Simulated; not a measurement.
# GeH− (singlet): correlated methods under varied settings at distance Ge1–H2 = 2.583 Å

Aim: run GeH− (singlet) at one geometry under a spread of methods and options, and see what each costs and gives.

Computed with an electronic-structure code, Gaussian basis. Level: the settings change from run to run.

21 further runs of the same task are left out: 4 for a known fault of the program, 14 that didn't finish, 3 set aside as unsound or not needed.

## Step 1: The system

The geometry derives from a PBE0/def2-TZVPD stationary point (not a proven minimum). One bond is set to the value named and the two fragments are kept rigid. No spin-orbit coupling is included. The filled d shell of Ge may be among the frozen orbitals whatever the setting's name suggests; the logs give the count.

2 atoms, charge -1, spin multiplicity 1.

Atoms are counted from 1 here; the program's logs count them from 0.

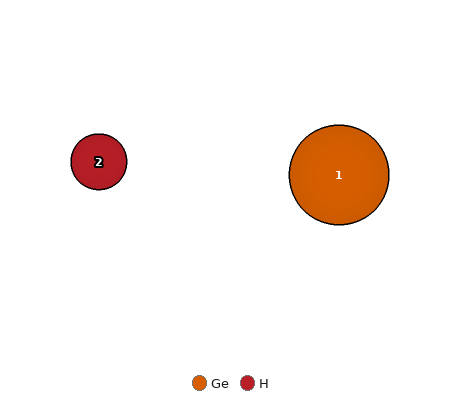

The structure; germanium orange, hydrogen red; atoms are numbered from 1 in the order of the file.

## Step 2: MRCISD+Q(6,7)/def2-SVP

in.yaml reads:

```yaml
crystal:
  periodic: [false, false, false]
  atoms:
    - {symbol: Ge, position_ang: [0.000000, 0.000000, 0.000000]}
    - {symbol: H, position_ang: [0.000000, 0.000000, 2.583000]}
basis:
  gaussian: {orbitals: def2-SVP, point_charges: [{charge: 1.00, position_ang: [3.040, -0.966, 0.299]}]}
total_charge: -1
correlation: {method: fic_mrcisd_q, electrons: outside_noble_gas, active_space: {window: {electrons: 6, orbitals: 7}, states: [{multiplicity: 1, weights: [1, 1]}, {multiplicity: 3, weights: [1]}]}}
```

Launch:

```sh
> dft run in.yaml --threads 1 --pin off --events-out ev --progress --plain --max-ram 2393MiB
```

What it wrote:

```text
Functional definition: HF
  name "HF"
  cite "Fock, Z. Phys. 61, 126 (1930) doi:10.1007/BF01340294"
  parent pbe
  exchange = exact_x
  correlation = 0
537 factors; integrals over basis functions are off by at most 1.0e-7 eV
mean field evaluation 1: about -56482.6316 eV, gradient 1.3e1 eV
mean field evaluation 2: about -56482.6395 eV, gradient 1.3e1 eV
mean field evaluation 4: about -56483.2899 eV, gradient 1.0e0 eV
mean field evaluation 8: about -56483.2956 eV, gradient 1.4e-3 eV
mean field -56483.29557205 eV, -2075.7228265201 hartree, gradient 1.5e-6 eV, S^2 0.000000; 0 other end points of the search recorded, 0 dependent functions left out; unrestricted orbitals would lower it
reference -56483.29557205 eV, -2075.7228265201 hartree; 17, 17 occupied and 20, 20 virtual orbitals, 537 factors
state -56485.03332232 eV, -2075.7866876645 hartree
state -56484.42920879 eV, -2075.7644869020 hartree
contracted CI cycle   1: correlation 0.00000000 eV, 0.0000000000 hartree, residual 7.47e0 eV
contracted CI cycle   2: correlation -1.26995757 eV, -0.0466700800 hartree, residual 1.62e0 eV
contracted CI cycle   3: correlation -1.32809557 eV, -0.0488066119 hartree, residual 3.72e-1 eV
contracted CI cycle   4: correlation -1.33103482 eV, -0.0489146274 hartree, residual 1.14e-1 eV
contracted CI cycle   5: correlation -1.33132374 eV, -0.0489252449 hartree, residual 3.79e-2 eV
contracted CI cycle   6: correlation -1.33135719 eV, -0.0489264744 hartree, residual 1.24e-2 eV
contracted CI cycle   7: correlation -1.33136088 eV, -0.0489266100 hartree, residual 3.91e-3 eV
contracted CI cycle   8: correlation -1.33136121 eV, -0.0489266219 hartree, residual 1.20e-3 eV
state -56485.03332232 eV, -2075.7866876645 hartree; corrected -56486.41456526 eV, -2075.8374474065 hartree
contracted CI cycle   1: correlation 0.00000000 eV, 0.0000000000 hartree, residual 7.70e0 eV
contracted CI cycle   2: correlation -1.36001257 eV, -0.0499795401 hartree, residual 1.67e0 eV
contracted CI cycle   3: correlation -1.42095801 eV, -0.0522192439 hartree, residual 3.53e-1 eV
contracted CI cycle   4: correlation -1.42341381 eV, -0.0523094929 hartree, residual 9.56e-2 eV
contracted CI cycle   5: correlation -1.42359250 eV, -0.0523160595 hartree, residual 2.64e-2 eV
contracted CI cycle   6: correlation -1.42360682 eV, -0.0523165855 hartree, residual 6.69e-3 eV
contracted CI cycle   7: correlation -1.42360771 eV, -0.0523166184 hartree, residual 1.60e-3 eV
contracted CI cycle   8: correlation -1.42360776 eV, -0.0523166203 hartree, residual 4.22e-4 eV
state -56484.42920879 eV, -2075.7644869020 hartree; corrected -56485.91002885 eV, -2075.8189060354 hartree
state -56485.51751637 eV, -2075.8044814676 hartree
contracted CI cycle   1: correlation 0.00000000 eV, 0.0000000000 hartree, residual 7.48e0 eV
contracted CI cycle   2: correlation -1.31868908 eV, -0.0484609299 hartree, residual 1.52e0 eV
contracted CI cycle   3: correlation -1.36891793 eV, -0.0503068061 hartree, residual 3.33e-1 eV
contracted CI cycle   4: correlation -1.37115673 eV, -0.0503890803 hartree, residual 8.57e-2 eV
contracted CI cycle   5: correlation -1.37129961 eV, -0.0503943313 hartree, residual 2.39e-2 eV
contracted CI cycle   6: correlation -1.37131199 eV, -0.0503947861 hartree, residual 6.01e-3 eV
contracted CI cycle   7: correlation -1.37131271 eV, -0.0503948127 hartree, residual 1.42e-3 eV
contracted CI cycle   8: correlation -1.37131275 eV, -0.0503948142 hartree, residual 3.89e-4 eV
state -56485.51751637 eV, -2075.8044814676 hartree; corrected -56486.94359892 eV, -2075.8568890348 hartree
Total energy: -56486.42273101 eV, -2075.8377474922 hartree
```

It took 19 s on 1 thread of Arm Neoverse N1, shared host.

From the report: 1,225 determinants; active occupations (of the averaged states) 1.97, 1.84, 1.29, 0.71, 0.16, 0.01, 0.01.

## Step 3: MP2 on UHF/6-31G*

in.yaml reads:

```yaml
crystal:
  periodic: [false, false, false]
  atoms:
    - {symbol: Ge, position_ang: [0.000000, 0.000000, 0.000000]}
    - {symbol: H, position_ang: [0.000000, 0.000000, 2.583000]}
basis:
  gaussian: {orbitals: "6-31G*"}
total_charge: -1
magnetization: {spin_polarized: true, initial_magnetization: 0}
correlation: {method: mp2, electrons: all}
accuracy: high
```

The command is unchanged.

What it wrote:

```text
Functional definition: HF
  name "HF"
  cite "Fock, Z. Phys. 61, 126 (1930) doi:10.1007/BF01340294"
  parent pbe
  exchange = exact_x
  correlation = 0
553 factors; integrals over basis functions are off by at most 2.9e-9 eV
mean field evaluation 1: about -56476.7112 eV, gradient 9.0e0 eV
mean field evaluation 2: about -56476.7232 eV, gradient 9.0e0 eV
mean field evaluation 4: about -56477.4900 eV, gradient 9.3e-1 eV
mean field evaluation 8: about -56477.5015 eV, gradient 2.7e-3 eV
mean field evaluation 16: about -56477.6957 eV, gradient 1.2e0 eV
mean field evaluation 32: about -56478.8086 eV, gradient 7.7e-4 eV
mean field evaluation 64: about -56478.8086 eV, gradient 2.2e-8 eV
mean field evaluation 96: about -56477.5015 eV, gradient 1.4e-3 eV
mean field evaluation 128: about -56470.8439 eV, gradient 1.4e1 eV
mean field evaluation 160: about -56477.0484 eV, gradient 5.7e-2 eV
mean field evaluation 192: about -56478.8082 eV, gradient 1.7e-1 eV
mean field evaluation 224: about -56478.2514 eV, gradient 3.1e0 eV
mean field evaluation 256: about -56476.2545 eV, gradient 1.0e1 eV
mean field evaluation 288: about -56478.8004 eV, gradient 8.6e-2 eV
mean field -56478.80862455 eV, -2075.5579342408 hartree, gradient 6.1e-8 eV, S^2 1.468860; 21 other end points of the search recorded, 0 dependent functions left out
reference -56478.80862455 eV, -2075.5579342408 hartree; 17, 17 occupied and 20, 20 virtual orbitals, 553 factors
second order -7.63390042 eV of doubles, -0.00000000 eV of singles
Total energy: -56486.44252497 eV, -2075.8384749068 hartree
```

It took 6 s on 1 thread of Arm Neoverse N1, shared host.

From the report: ⟨S²⟩ of the determinant 1.469 (pure singlet: 0.00). The determinant is far from a pure spin state, so its energy mixes those of several spin states (harmless only where they are near-degenerate, as at dissociation).

## Step 4: CISDT/aug-cc-pVDZ

in.yaml reads:

```yaml
crystal:
  periodic: [false, false, false]
  atoms:
    - {symbol: Ge, position_ang: [0.000000, 0.000000, 0.000000]}
    - {symbol: H, position_ang: [0.000000, 0.000000, 2.583000]}
basis:
  gaussian: {orbitals: aug-cc-pVDZ}
total_charge: -1
correlation: {active_space: {ras: {orbitals: [3, 0, 28], electrons: 6, max_holes: 3, max_particles: 3}, fixed_orbitals: true}}
```

Launched as before.

What it wrote:

```text
Functional definition: HF
  name "HF"
  cite "Fock, Z. Phys. 61, 126 (1930) doi:10.1007/BF01340294"
  parent pbe
  exchange = exact_x
  correlation = 0
493 factors; integrals over basis functions are off by at most 7.3e-4 eV
mean field evaluation 1: about -56482.9060 eV, gradient 1.5e1 eV
mean field evaluation 2: about -56482.9025 eV, gradient 1.5e1 eV
mean field evaluation 4: about -56484.8971 eV, gradient 1.7e0 eV
mean field evaluation 8: about -56484.9422 eV, gradient 9.2e-4 eV
mean field evaluation 16: about -56482.2188 eV, gradient 5.0e-2 eV
mean field evaluation 32: about -56484.9422 eV, gradient 1.1e-6 eV
mean field evaluation 64: about -56484.9417 eV, gradient 1.6e-1 eV
mean field -56484.94223767 eV, -2075.7833403655 hartree, gradient 1.6e-6 eV, S^2 0.000000; 5 other end points of the search recorded, 0 dependent functions left out
reference -56484.94223767 eV, -2075.7833403655 hartree; 17, 17 occupied and 28, 28 virtual orbitals, 493 factors
state -56488.35496848 eV, -2075.9087559093 hartree
Total energy: -56488.35496848 eV, -2075.9087559093 hartree
```

It took 3.6 s on 1 thread of Arm Neoverse N1, shared host.

From the report: 50,140 determinants.

## Step 5: CASSCF(4,8)/aug-cc-pVDZ

in.yaml reads:

```yaml
crystal:
  periodic: [false, false, false]
  atoms:
    - {symbol: Ge, position_ang: [0.000000, 0.000000, 0.000000]}
    - {symbol: H, position_ang: [0.000000, 0.000000, 2.583000]}
basis:
  gaussian: {orbitals: aug-cc-pVDZ}
total_charge: -1
hamiltonian: {pseudopotentials: {relativity: scalar}}
correlation: {active_space: {window: {electrons: 4, orbitals: 8}}}
output: {forces: true}
```

Launched as before.

What it wrote:

```text
Functional definition: HF
  name "HF"
  cite "Fock, Z. Phys. 61, 126 (1930) doi:10.1007/BF01340294"
  parent pbe
  exchange = exact_x
  correlation = 0
496 factors; integrals over basis functions are off by at most 7.3e-4 eV
mean field evaluation 1: about -56948.6016 eV, gradient 1.5e1 eV
mean field evaluation 2: about -56948.5978 eV, gradient 1.5e1 eV
mean field evaluation 4: about -56950.6516 eV, gradient 1.7e0 eV
mean field evaluation 8: about -56950.6968 eV, gradient 9.5e-4 eV
mean field evaluation 16: about -56948.0165 eV, gradient 6.6e-2 eV
mean field evaluation 32: about -56947.6295 eV, gradient 1.4e1 eV
mean field evaluation 64: about -56947.9736 eV, gradient 1.6e0 eV
mean field -56950.69679277 eV, -2092.8995045654 hartree, gradient 1.6e-6 eV, S^2 0.000000; 6 other end points of the search recorded, 0 dependent functions left out
reference -56950.69679277 eV, -2092.8995045654 hartree; 17, 17 occupied and 28, 28 virtual orbitals, 496 factors
state -56952.43013847 eV, -2092.9632038450 hartree
2 active orbitals were swapped for others, from the solution at -56952.29506266 eV, -2092.9582399006 hartree to that at -56952.43013847 eV, -2092.9632038450 hartree; typed "places" are swapped only where nearly empty or full, and so, without "given_window_search", are "orbital_numbers", "shells" and a window whose orbitals a file names under [Active]
the calculation of the forces begins
Total energy: -56952.43013847 eV, -2092.9632038450 hartree
Relativity: scalar
Atom 0 at     0.000000     0.000000     0.000000 Å, force     0.000000    -0.000000     1.397504 eV/Å
Atom 1 at     0.000000     0.000000     2.583000 Å, force    -0.000000     0.000000    -1.397504 eV/Å
Dipole moment:    -0.000211    -0.061489    -0.909594 e Å
```

Wall time 30 s (1 thread of Arm Neoverse N1, shared host).

From the report: 784 determinants; active occupations 1.93, 1.87, 0.11, 0.04, 0.01, 0.01, 0.01, 0.01.

## Step 6: CCSDT on RHF/STO-3G

in.yaml reads:

```yaml
crystal:
  periodic: [false, false, false]
  atoms:
    - {symbol: Ge, position_ang: [0.000000, 0.000000, 0.000000]}
    - {symbol: H, position_ang: [0.000000, 0.000000, 2.583000]}
basis:
  gaussian: {orbitals: STO-3G}
total_charge: -1
magnetization: {spin_polarized: false}
correlation: {method: ccsdt, electrons: outside_noble_gas, diis_vectors: 2}
scf: {omitted_lower_state_checks: [cluster_reference]}
```

Same command.

What it wrote:

```text
Functional definition: HF
  name "HF"
  cite "Fock, Z. Phys. 61, 126 (1930) doi:10.1007/BF01340294"
  parent pbe
  exchange = exact_x
  correlation = 0
these checks for a lower state are left out or cut short: cluster_reference
200 factors; integrals over basis functions are off by at most 3.6e-8 eV
mean field evaluation 1: about -55832.5176 eV, gradient 7.7e0 eV
mean field evaluation 2: about -55832.5239 eV, gradient 7.7e0 eV
mean field evaluation 4: about -55833.3099 eV, gradient 1.7e-1 eV
mean field evaluation 8: about -55833.3087 eV, gradient 1.7e-5 eV
mean field evaluation 16: about -55833.1776 eV, gradient 3.8e0 eV
mean field -55833.30874852 eV, -2051.8362513320 hartree, gradient 9.6e-7 eV, S^2 0.000000; 2 other end points of the search recorded, 0 dependent functions left out; unrestricted orbitals would lower it
14 core orbitals not correlated, not the lowest: weight in the atoms' cores, before any rotation towards them, 0.947 or more for the frozen orbitals, at most 0.055 for the correlated occupied ones
reference -55833.30874852 eV, -2051.8362513320 hartree; 3, 3 occupied and 2, 2 virtual orbitals, 200 factors
second order -0.94156197 eV of doubles, -0.00000000 eV of singles
cycle   1  -1.19777378 eV  change   -2.6e-1 eV  update   1.1e-1
cycle   2  -1.46513979 eV  change   -2.7e-1 eV  update   5.7e-2
cycle   3  -1.56663574 eV  change   -1.0e-1 eV  update   3.1e-2
cycle   4  -1.57545671 eV  change   -8.8e-3 eV  update   2.1e-2
cycle   5  -1.58423615 eV  change   -8.8e-3 eV  update   2.0e-2
cycle   6  -1.59987816 eV  change   -1.6e-2 eV  update   2.0e-2
cycle   7  -1.74782095 eV  change   -1.5e-1 eV  update   2.0e-2
cycle   8  -1.91164338 eV  change   -1.6e-1 eV  update   1.2e-2
cycle   9  -1.83984536 eV  change    7.2e-2 eV  update   6.7e-3
cycle  10  -1.87124460 eV  change   -3.1e-2 eV  update   3.2e-3
cycle  11  -1.86234734 eV  change    8.9e-3 eV  update   1.0e-3
cycle  12  -1.86142870 eV  change    9.2e-4 eV  update   2.1e-4
cycle  13  -1.86148826 eV  change   -6.0e-5 eV  update   1.0e-4
cycle  14  -1.86137280 eV  change    1.2e-4 eV  update   4.6e-5
cycle  15  -1.86139600 eV  change   -2.3e-5 eV  update   2.1e-5
cycle  16  -1.86143606 eV  change   -4.0e-5 eV  update   1.2e-5
cycle  17  -1.86146448 eV  change   -2.8e-5 eV  update   4.8e-6
cycle  18  -1.86147126 eV  change   -6.8e-6 eV  update   3.2e-6
cycle  19  -1.86147787 eV  change   -6.6e-6 eV  update   1.7e-6
cycle  20  -1.86148339 eV  change   -5.5e-6 eV  update   8.8e-7
cycle  21  -1.86148264 eV  change    7.4e-7 eV  update   3.5e-7
cycle  22  -1.86148297 eV  change   -3.3e-7 eV  update   2.2e-7
WARN: these amplitudes may be one of several solutions (largest doubles amplitude 0.99, level shift 0.00 eV)
Total energy: -55835.17023149 eV, -2051.9046595695 hartree
Checks for a lower state left out: cluster_reference
```

It took 0.3 s on 1 thread of Arm Neoverse N1, shared host.

From the report: correlation -1.8615 eV; T1 0.051; largest double amplitude 0.99. The report flags that the cluster equations may have other roots.

## Step 7: CCSD on RHF/aug-cc-pVDZ

in.yaml reads:

```yaml
crystal:
  periodic: [false, false, false]
  atoms:
    - {symbol: Ge, position_ang: [0.000000, 0.000000, 0.000000]}
    - {symbol: H, position_ang: [0.000000, 0.000000, 2.583000]}
basis:
  gaussian: {orbitals: aug-cc-pVDZ}
total_charge: -1
magnetization: {spin_polarized: false}
correlation: {method: ccsd, electrons: valence, diis_vectors: 2}
accuracy: high
output: {forces: true}
```

Launched as before.

What it wrote:

```text
Functional definition: HF
  name "HF"
  cite "Fock, Z. Phys. 61, 126 (1930) doi:10.1007/BF01340294"
  parent pbe
  exchange = exact_x
  correlation = 0
766 factors; integrals over basis functions are off by at most 4.4e-9 eV
mean field evaluation 1: about -56482.9178 eV, gradient 1.5e1 eV
mean field evaluation 2: about -56482.9353 eV, gradient 1.5e1 eV
mean field evaluation 4: about -56484.8933 eV, gradient 1.7e0 eV
mean field evaluation 8: about -56484.9416 eV, gradient 1.6e-1 eV
mean field evaluation 16: about -56484.9422 eV, gradient 4.2e-8 eV
mean field evaluation 32: about -56482.2147 eV, gradient 7.1e-2 eV
mean field evaluation 64: about -56482.2186 eV, gradient 3.6e-3 eV
mean field evaluation 96: about -56477.4030 eV, gradient 1.6e1 eV
mean field evaluation 128: about -56484.9318 eV, gradient 1.3e0 eV
mean field evaluation 160: about -56484.8053 eV, gradient 2.7e0 eV
mean field evaluation 192: about -56456.9022 eV, gradient 9.6e0 eV
mean field evaluation 224: about -56460.1712 eV, gradient 3.6e-3 eV
mean field evaluation 256: about -56457.7222 eV, gradient 3.0e-2 eV
mean field evaluation 288: about -56476.9540 eV, gradient 3.0e-1 eV
mean field evaluation 320: about -56484.9312 eV, gradient 6.0e-1 eV
mean field evaluation 352: about -56482.2181 eV, gradient 3.5e-2 eV
mean field evaluation 384: about -56482.2057 eV, gradient 1.4e-1 eV
mean field evaluation 416: about -56474.7582 eV, gradient 7.7e-2 eV
mean field evaluation 448: about -56476.9681 eV, gradient 6.5e-1 eV
mean field -56484.94224021 eV, -2075.7833404587 hartree, gradient 4.2e-8 eV, S^2 0.000000; 5 other end points of the search recorded, 0 dependent functions left out; unrestricted orbitals would lower it
determinant -56484.94224021 eV, -2075.7833404587 hartree, with singles and doubles -56488.70113546 eV, -2075.9214773112 hartree
determinant -56482.21855725 eV, -2075.6832469562 hartree, with singles and doubles -56485.84942636 eV, -2075.8166789350 hartree
unrestricted determinant -56486.10175931 eV, -2075.8259519998 hartree, S^2 1.3432
9 core orbitals not correlated: weight in the atoms' cores, before any rotation towards them, 1.000 or more for the frozen orbitals, at most 0.000 for the correlated occupied ones
reference -56484.94224021 eV, -2075.7833404587 hartree; 8, 8 occupied and 28, 28 virtual orbitals, 766 factors
second order -2.90083893 eV of doubles, -0.00000000 eV of singles
cycle   1  -3.75975075 eV  change   -8.6e-4 eV  update   8.8e-3
cycle   2  -3.76236876 eV  change   -2.6e-3 eV  update   7.9e-3
cycle   3  -3.76725941 eV  change   -4.9e-3 eV  update   6.3e-3
cycle   4  -3.76969835 eV  change   -2.4e-3 eV  update   3.1e-3
cycle   5  -3.77521296 eV  change   -5.5e-3 eV  update   2.0e-3
cycle   6  -3.77697864 eV  change   -1.8e-3 eV  update   8.6e-4
cycle   7  -3.77770420 eV  change   -7.3e-4 eV  update   5.0e-4
cycle   8  -3.77834622 eV  change   -6.4e-4 eV  update   3.6e-4
cycle   9  -3.77850067 eV  change   -1.5e-4 eV  update   2.7e-4
cycle  10  -3.77842059 eV  change    8.0e-5 eV  update   2.3e-4
cycle  11  -3.77833566 eV  change    8.5e-5 eV  update   1.8e-4
cycle  12  -3.77822401 eV  change    1.1e-4 eV  update   1.3e-4
cycle  13  -3.77814058 eV  change    8.3e-5 eV  update   9.1e-5
cycle  14  -3.77800486 eV  change    1.4e-4 eV  update   6.6e-5
cycle  15  -3.77795682 eV  change    4.8e-5 eV  update   3.4e-5
cycle  16  -3.77793598 eV  change    2.1e-5 eV  update   2.1e-5
cycle  17  -3.77791444 eV  change    2.2e-5 eV  update   1.6e-5
cycle  18  -3.77791096 eV  change    3.5e-6 eV  update   1.3e-5
cycle  19  -3.77791462 eV  change   -3.7e-6 eV  update   1.1e-5
cycle  20  -3.77791961 eV  change   -5.0e-6 eV  update   7.7e-6
cycle  21  -3.77792491 eV  change   -5.3e-6 eV  update   5.1e-6
cycle  22  -3.77792959 eV  change   -4.7e-6 eV  update   3.6e-6
cycle  23  -3.77793459 eV  change   -5.0e-6 eV  update   2.5e-6
cycle  24  -3.77793690 eV  change   -2.3e-6 eV  update   1.5e-6
cycle  25  -3.77793760 eV  change   -7.0e-7 eV  update   8.6e-7
cycle  26  -3.77793795 eV  change   -3.6e-7 eV  update   6.9e-7
cycle  27  -3.77793808 eV  change   -1.3e-7 eV  update   5.7e-7
cycle  28  -3.77793801 eV  change    7.1e-8 eV  update   5.2e-7
cycle  29  -3.77793789 eV  change    1.2e-7 eV  update   5.0e-7
cycle  30  -3.77793764 eV  change    2.4e-7 eV  update   4.4e-7
cycle  31  -3.77793719 eV  change    4.5e-7 eV  update   3.5e-7
cycle  32  -3.77793694 eV  change    2.6e-7 eV  update   1.4e-7
cycle  33  -3.77793686 eV  change    7.8e-8 eV  update   7.6e-8
cycle  34  -3.77793676 eV  change    9.9e-8 eV  update   4.8e-8
cycle  35  -3.77793672 eV  change    4.6e-8 eV  update   3.0e-8
cycle  36  -3.77793670 eV  change    1.2e-8 eV  update   2.0e-8
cycle  37  -3.77793669 eV  change    1.1e-8 eV  update   1.6e-8
cycle  38  -3.77793669 eV  change    2.9e-9 eV  update   1.1e-8
cycle  39  -3.77793669 eV  change   -2.6e-9 eV  update   9.3e-9
cycle  40  -3.77793670 eV  change   -7.7e-9 eV  update   8.1e-9
cycle  41  -3.77793671 eV  change   -8.1e-9 eV  update   5.4e-9
cycle  42  -3.77793671 eV  change   -5.5e-9 eV  update   3.6e-9
cycle  43  -3.77793672 eV  change   -4.9e-9 eV  update   2.2e-9
cycle  44  -3.77793672 eV  change   -1.5e-9 eV  update   1.4e-9
the calculation of the forces begins
Total energy: -56488.72017693 eV, -2075.9221770724 hartree
Atom 0 at     0.000000     0.000000     0.000000 Å, force    -0.000000    -0.000000     1.513258 eV/Å
Atom 1 at     0.000000     0.000000     2.583000 Å, force     0.000000     0.000000    -1.513258 eV/Å
Dipole moment:    -0.000000    -0.000000    -0.905832 e Å
```

It took 11 s on 1 thread of Arm Neoverse N1, shared host.

From the report: correlation -3.7779 eV; T1 0.022; largest double amplitude 0.19.

[end of part 1 of 2]
